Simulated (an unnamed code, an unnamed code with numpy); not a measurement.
# BaTe: band edges against volume, part 3 of 3

Aim: follow the gap, extrema and masses of BaTe with volume. The cell was relaxed beforehand at this level; its volume lies 11.1 % over that of the starting entry.

unnamed code; DFT PBE, scalar-relativistic, plane waves, PAW.

So far, gap on the ground-state mesh (eV): step 2 (tighter thresholds) 1.66; step 5 (effective masses, V/V0 1.06) 1.75; step 8 (effective masses, V/V0 1.03) 1.71; step 11 (curvature at the band edges, V/V0 0.97) 1.60; step 14 (effective masses, V/V0 0.94) 1.53.

The database entry behind the starting cell differs from later determinations by our own check (about 2.5 % short), so it need not match the best structure at ambient conditions.

## (16) Bands over the whole zone, V/V0 0.9

File input.yaml:

```yaml
crystal:
  lattice:
    - [0.0, 3.410355619, 3.410355619]
    - [3.410355619, 0.0, 3.410355619]
    - [3.410355619, 3.410355619, 0.0]
  atoms:
    - { symbol: Ba, position: [0.0, 0.0, 0.0] }
    - { symbol: Te, position: [0.5, 0.5, 0.5] }
kpoints:
  mp_grid: { grid: [8, 8, 8] }
  band_path:
    path:
      - [[0.0, 0.0, 0.0], [0.5, 0.0, 0.5], [0.625, 0.25, 0.625]]
      - [[0.375, 0.375, 0.75], [0.0, 0.0, 0.0], [0.5, 0.5, 0.5], [0.5, 0.25, 0.75], [0.5, 0.0, 0.5]]
    npoints: 8
hamiltonian:
  xc: pbe
scf:
  occupations: { method: gaussian, width: 0.01 }
  n_extra_bands: 8
output:
  eigenvalues: true
  boltztrap: { nscf_kmesh: [12, 12, 12] }
checkpoint:
  read: start.run
  write: ck
  compress: false
  write_wavefunctions: false
  write_every: 100000
```

Started as:

```
$ dft run input.yaml --threads 4 --pin off --max-ram 8192MiB --backend cpu --events-out ev --progress --plain --runs-dir out
```

Numbers of over 12 decimals in the logs are rounded to 6 here.

Output:

```text
[...]
Crystal: 2 atoms, lattice volume = 79.328 Å³
Basis set: ecut = 420 eV, 1471 PW (Γ)
Bands: 21, of which v1, the nominal top of the filled ones, is band 13 counted from 1 (12 counted from 0)
Symmetry: 48 space group operations
[...]
k-points: 29 of 512
[...]
--- Band table (eV; the first three rows and the last of 29) ---
  k-point 0: bands = [... 9 lower, -2.4297, 7.2277, 7.2277, 7.2277, 10.1924, 10.1924, 10.1924, 10.5407, ... 4 higher]
  k-point 1: bands = [... 9 lower, -2.2661, 6.6934, 6.9718, 6.9718, 10.2214, 10.3975, 10.3975, 11.2109, ... 4 higher]
  k-point 2: bands = [... 9 lower, -1.9088, 5.7914, 6.5005, 6.5005, 10.3855, 10.9464, 10.9464, 12.5189, ... 4 higher]
  k-point 28: bands = [... 9 lower, -1.9073, 5.8634, 6.3147, 6.3147, 10.7749, 10.7749, 12.3647, 12.7424, ... 4 higher]
[key lines of the parts left out:]
SCF converged after 3 iterations
Free energy (F): -12933.043097 eV
Fermi energy:    7.942303 eV
```

The job ended after 2.6 s (4 threads of Intel Xeon Platinum 8488C (Sapphire Rapids), shared host; peak memory 0.51 GiB).

## (17) Curvature at the band edges, V/V0 0.9

input.yaml, the sections that differ from step 16:

```yaml
kpoints:
  mp_grid: { grid: [8, 8, 8] }
output:
  eigenvalues: true
  eigenstates:
    kpoints:
      - [0.0, -0.5, -0.5]
      - [0.0, -0.4956578, -0.4956578]
      - [0.0043422, -0.5, -0.4956578]
      - [0.0043422, -0.4956578, -0.5]
      - [0.003070399, -0.496929601, -0.493859202]
      - [-0.003070399, -0.496929601, -0.5]
      - [0.003070399, -0.493859202, -0.496929601]
      - [-0.003070399, -0.5, -0.496929601]
      [... 151 more points cut here ...]
# crystal, hamiltonian, scf, checkpoint: as in step 16
```

Output:

```text
[...]
Crystal: 2 atoms, lattice volume = 79.328 Å³
Basis set: ecut = 420 eV, 1471 PW (Γ)
Bands: 21, of which v1, the nominal top of the filled ones, is band 13 counted from 1 (12 counted from 0)
Symmetry: 48 space group operations
[...]
k-points: 29 of 512
[...]
--- Band table (eV; the first three rows and the last of 29) ---
  k-point 0: bands = [... 9 lower, -2.4297, 7.2277, 7.2277, 7.2277, 10.1924, 10.1924, 10.1924, 10.5407, ... 4 higher]
  k-point 1: bands = [... 9 lower, -2.2661, 6.6934, 6.9718, 6.9718, 10.2214, 10.3975, 10.3975, 11.2109, ... 4 higher]
  k-point 2: bands = [... 9 lower, -1.9088, 5.7914, 6.5005, 6.5005, 10.3855, 10.9464, 10.9464, 12.5189, ... 4 higher]
  k-point 28: bands = [... 9 lower, -1.9073, 5.8634, 6.3147, 6.3147, 10.7749, 10.7749, 12.3647, 12.7424, ... 4 higher]
[key lines of the parts left out:]
SCF converged after 3 iterations
Free energy (F): -12933.043097 eV
Fermi energy:    7.942303 eV
```

The job ended after 3.7 s (4 threads; peak memory 0.55 GiB; 13 s of CPU time).

At V/V0 = 0.9 the gap is 1.43 eV, from Γ to X, against 1.53 eV (Γ to X) at 0.94.

## (18) Another volume, V/V0 0.85

The next volume of the series.

The cell differs from the one that the last finished run ended in (a 4.823 → 4.732 Å, b 4.823 → 4.732 Å, c 4.823 → 4.732 Å).

File input.yaml:

```yaml
crystal:
  lattice:
    - [0.0, 3.3459938627, 3.3459938627]
    - [3.3459938627, 0.0, 3.3459938627]
    - [3.3459938627, 3.3459938627, 0.0]
  atoms:
    - { symbol: Ba, position: [0.0, 0.0, 0.0] }
    - { symbol: Te, position: [0.5, 0.5, 0.5] }
kpoints:
  mp_grid: { grid: [8, 8, 8] }
hamiltonian:
  xc: pbe
scf:
  occupations: { method: gaussian, width: 0.02 }
output:
  forces: true
  stress: true
  eigenvalues: true
```

Output:

```text
[...]
Crystal: 2 atoms, lattice volume = 74.921 Å³
Basis set: ecut = 420 eV, 1459 PW (Γ), exchange–correlation on 64×64×64 points (8 copies of the dense FFT grid, shifted against one another)
Bands: 17, of which v1, the nominal top of the filled ones, is band 13 counted from 1 (12 counted from 0)
Symmetry: 48 space group operations
[...]
k-points: 29 of 512
[...]
--- Band table (eV; the first three rows and the last of 29) ---
  k-point 0: bands = [... 9 lower, -1.9013, 7.8913, 7.8913, 7.8913, 10.8047, 10.8047, 10.8047, 11.4652]
  k-point 1: bands = [... 9 lower, -1.6883, 7.3243, 7.6030, 7.6030, 10.8495, 11.0230, 11.0230, 12.0978]
  k-point 2: bands = [... 9 lower, -1.2469, 6.3631, 7.0822, 7.0822, 11.0325, 11.6061, 11.6061, 13.3365]
  k-point 28: bands = [... 9 lower, -1.2759, 6.4166, 6.9682, 6.9682, 11.4361, 11.4361, 13.2091, 13.6437]
[key lines of the parts left out:]
SCF converged after 6 iterations
Free energy (F): -12932.901537 eV
Fermi energy:    8.531781 eV
P = ⅓ Tr σ = 6.6291 GPa (66.291 kbar)
```

Elapsed: 1.1 s, on 4 threads; peak memory 0.52 GiB; 3.1 s of CPU time.

The run ends at a pressure of 6.63 GPa.

## (19) Bands over the whole zone, V/V0 0.85

input.yaml, the sections that differ from step 18:

```yaml
kpoints:
  mp_grid: { grid: [8, 8, 8] }
  band_path:
    path:
      - [[0.0, 0.0, 0.0], [0.5, 0.0, 0.5], [0.625, 0.25, 0.625]]
      - [[0.375, 0.375, 0.75], [0.0, 0.0, 0.0], [0.5, 0.5, 0.5], [0.5, 0.25, 0.75], [0.5, 0.0, 0.5]]
    npoints: 8
scf:
  occupations: { method: gaussian, width: 0.01 }
  n_extra_bands: 8
output:
  eigenvalues: true
  boltztrap: { nscf_kmesh: [12, 12, 12] }
checkpoint:
  read: start.run
  write: ck
  compress: false
  write_wavefunctions: false
  write_every: 100000
# crystal, hamiltonian: as in step 18
```

Output:

```text
[...]
Crystal: 2 atoms, lattice volume = 74.921 Å³
Basis set: ecut = 420 eV, 1459 PW (Γ)
Bands: 21, of which v1, the nominal top of the filled ones, is band 13 counted from 1 (12 counted from 0)
Symmetry: 48 space group operations
[...]
k-points: 29 of 512
[...]
--- Band table (eV; the first three rows and the last of 29) ---
  k-point 0: bands = [... 9 lower, -1.9013, 7.8913, 7.8913, 7.8913, 10.8047, 10.8047, 10.8047, 11.4652, ... 4 higher]
  k-point 1: bands = [... 9 lower, -1.6883, 7.3243, 7.6030, 7.6030, 10.8495, 11.0229, 11.0229, 12.0978, ... 4 higher]
  k-point 2: bands = [... 9 lower, -1.2469, 6.3630, 7.0822, 7.0822, 11.0324, 11.6061, 11.6061, 13.3365, ... 4 higher]
  k-point 28: bands = [... 9 lower, -1.2759, 6.4165, 6.9682, 6.9682, 11.4360, 11.4360, 13.2091, 13.6437, ... 4 higher]
[key lines of the parts left out:]
SCF converged after 3 iterations
Free energy (F): -12932.901542 eV
Fermi energy:    8.531770 eV
```

The job ended after 2.8 s (4 threads; peak memory 0.5 GiB).

Electronic bands along the path, in eV, zero at the Fermi level of the run; v1 is the highest filled band, c1 the lowest empty one:

| point | v3 | v2 | v1 | c1 | c2 | c3 | c4 |
| --- | --- | --- | --- | --- | --- | --- | --- |
| Γ | -0.64 | -0.64 | -0.64 | 2.27 | 2.27 | 2.27 | 2.93 |
| X | -1.69 | -0.96 | -0.96 | 0.64 | 4.11 | 4.74 | 5.68 |
| U | -2.02 | -1.66 | -1.49 | 1.85 | 4.64 | 4.84 | 5.12 |
| jump to K | -2.02 | -1.66 | -1.49 | 1.85 | 4.64 | 4.84 | 5.12 |
| Γ | -0.64 | -0.64 | -0.64 | 2.27 | 2.27 | 2.27 | 2.93 |
| L | -3.18 | -1.99 | -1.99 | 3.65 | 4.54 | 4.63 | 4.63 |
| W | -2.12 | -1.56 | -1.56 | 2.90 | 2.90 | 4.68 | 5.11 |
| X | -1.69 | -0.96 | -0.96 | 0.64 | 4.11 | 4.74 | 5.68 |

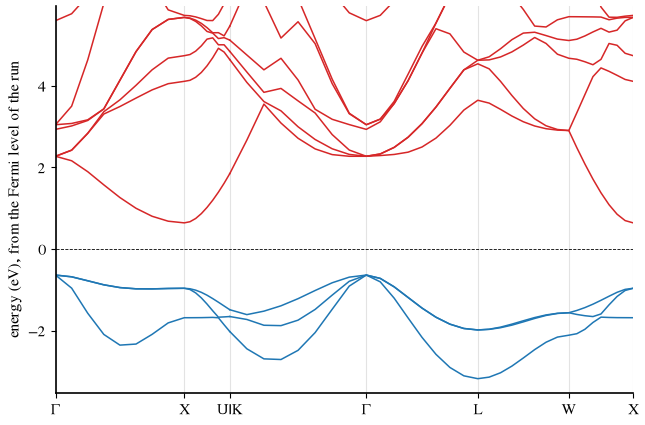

Electronic bands along the path; lines of filled and empty bands in two colours.

The path shows an indirect gap of 1.28 eV (valence top at Γ, conduction bottom at X). The least direct gap is 1.60 eV.

## (20) Curvature at the band edges, V/V0 0.85

input.yaml, the sections that differ from step 19:

```yaml
kpoints:
  mp_grid: { grid: [8, 8, 8] }
output:
  eigenvalues: true
  eigenstates:
    kpoints:
      - [0.0, -0.5, -0.5]
      - [0.0, -0.495739748, -0.495739748]
      - [0.004260252, -0.5, -0.495739748]
      - [0.004260252, -0.495739748, -0.5]
      - [0.003012453, -0.496987547, -0.493975094]
      - [-0.003012453, -0.496987547, -0.5]
      - [0.003012453, -0.493975094, -0.496987547]
      - [-0.003012453, -0.5, -0.496987547]
      [... 151 more points cut here ...]
# crystal, hamiltonian, scf, checkpoint: as in step 19
```

Output:

```text
[...]
Crystal: 2 atoms, lattice volume = 74.921 Å³
Basis set: ecut = 420 eV, 1459 PW (Γ)
Bands: 21, of which v1, the nominal top of the filled ones, is band 13 counted from 1 (12 counted from 0)
Symmetry: 48 space group operations
[...]
k-points: 29 of 512
[...]
--- Band table (eV; the first three rows and the last of 29) ---
  k-point 0: bands = [... 9 lower, -1.9013, 7.8913, 7.8913, 7.8913, 10.8047, 10.8047, 10.8047, 11.4652, ... 4 higher]
  k-point 1: bands = [... 9 lower, -1.6883, 7.3243, 7.6030, 7.6030, 10.8495, 11.0229, 11.0229, 12.0978, ... 4 higher]
  k-point 2: bands = [... 9 lower, -1.2469, 6.3630, 7.0822, 7.0822, 11.0324, 11.6061, 11.6061, 13.3365, ... 4 higher]
  k-point 28: bands = [... 9 lower, -1.2759, 6.4165, 6.9682, 6.9682, 11.4360, 11.4360, 13.2091, 13.6437, ... 4 higher]
[key lines of the parts left out:]
SCF converged after 3 iterations
Free energy (F): -12932.901542 eV
Fermi energy:    8.531770 eV
```

The job ended after 3.2 s (4 threads; peak memory 0.53 GiB).

Principal masses from central differences at 0.008 and 0.03 1/Å; none where several bands meet, where no mass tensor could be fitted or where the gap at the point is too small for a parabola. Band extrema:

| band | point | k1 | k2 | k3 | valleys in the zone | degeneracy | E - E_VBM (eV) | direct gap there (eV) | m1 (m_e) | m2 (m_e) | m3 (m_e) | DOS mass of one valley (m_e) | conductivity mass (m_e) | non-parabolicity (1/eV) |
| --- | --- | --- | --- | --- | --- | --- | --- | --- | --- | --- | --- | --- | --- | --- |
| conduction | X | 0 | -0.5 | -0.5 | 3 | 1 | 1.281 | 1.604 | 0.231 | 0.231 | 1.28 | 0.408 | 0.318 | - |
| valence | Γ | 0 | 0 | 0 | 1 | 3 | 0 | 2.913 | - | - | - | - | - | - |
| valence | X | 0 | -0.5 | -0.5 | 3 | 2 | -0.3234 | 1.604 | - | - | - | - | - | - |

At V/V0 = 0.85 the gap is 1.28 eV, from Γ to X, against 1.43 eV (Γ to X) at 0.9.

## (21) The series

This step: DFT PBE, scalar-relativistic, plane waves, PAW (unnamed code with numpy post-processing).

Series, by row:

| V/V0 | pressure (GPa) | gap (eV) | VBM | CBM | electron conductivity mass (m_e) | hole conductivity mass (m_e) |
| --- | --- | --- | --- | --- | --- | --- |
| 1.06 | -1.47 | 1.755 | Γ | X | 0.404 | 0.749 |
| 1.03 | -0.79 | 1.708 | Γ | X | 0.393 | 0.717 |
| 0.97 | 0.93 | 1.596 | Γ | X | 0.371 | 0.653 |
| 0.94 | 2.03 | 1.53 | Γ | X | 0.359 | 0.619 |
| 0.9 | 3.79 | 1.429 | Γ | X | 0.343 | 0.576 |
| 0.85 | 6.63 | 1.281 | Γ | X | 0.318 | 0.522 |

Table of gap by pressure:

| pressure (GPa) | gap (eV) |
| --- | --- |
| -1.47 | 1.75 |
| -0.79 | 1.71 |
| 0.93 | 1.60 |
| 2.03 | 1.53 |
| 3.79 | 1.43 |
| 6.63 | 1.28 |

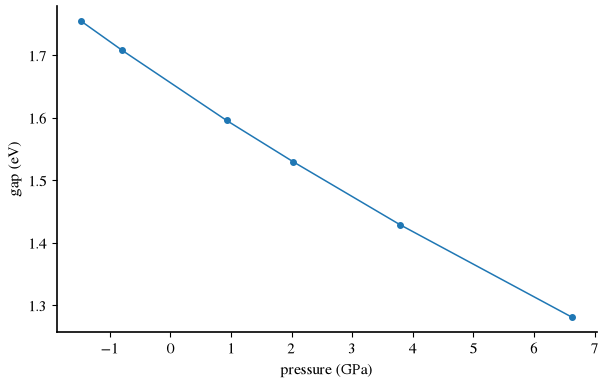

Gap against pressure.

## (22) Results

| Quantity | Value |
| --- | --- |
| V/V0, first and last | 1.06 and 0.85 |
| pressure (GPa), first and last | -1.47 and 6.63 |
| gap (eV), first and last | 1.755 and 1.281 |
| electron conductivity mass (m_e), first and last | 0.404 and 0.318 |
| hole conductivity mass (m_e), first and last | 0.749 and 0.522 |

What this shows: A parabola through the 4 points from -1.5 to 2.0 GPa with the conduction minimum at X gives a gap of 1.66 eV and a slope of -65 meV/GPa at zero pressure. The gap narrows with pressure over the whole range. A real crystal may change phase within this range. Semilocal functionals usually give gaps that are too small, and light masses that are too light along with them. Spin–orbit coupling is left out, which can shift and split bands of the heavier elements.

[Launcher and loader lines and one remark on files are left out of these logs.]

[Logs are printed without paths, hosts, clocks, repeated set-up lines and the standing remarks that a program may print on its own settings, such as how far it seeks lower states.]

[Hosts, paths, dates, database ids (printed as entryN), source tags and the programs' standing remarks are cut or masked in the printed files.]
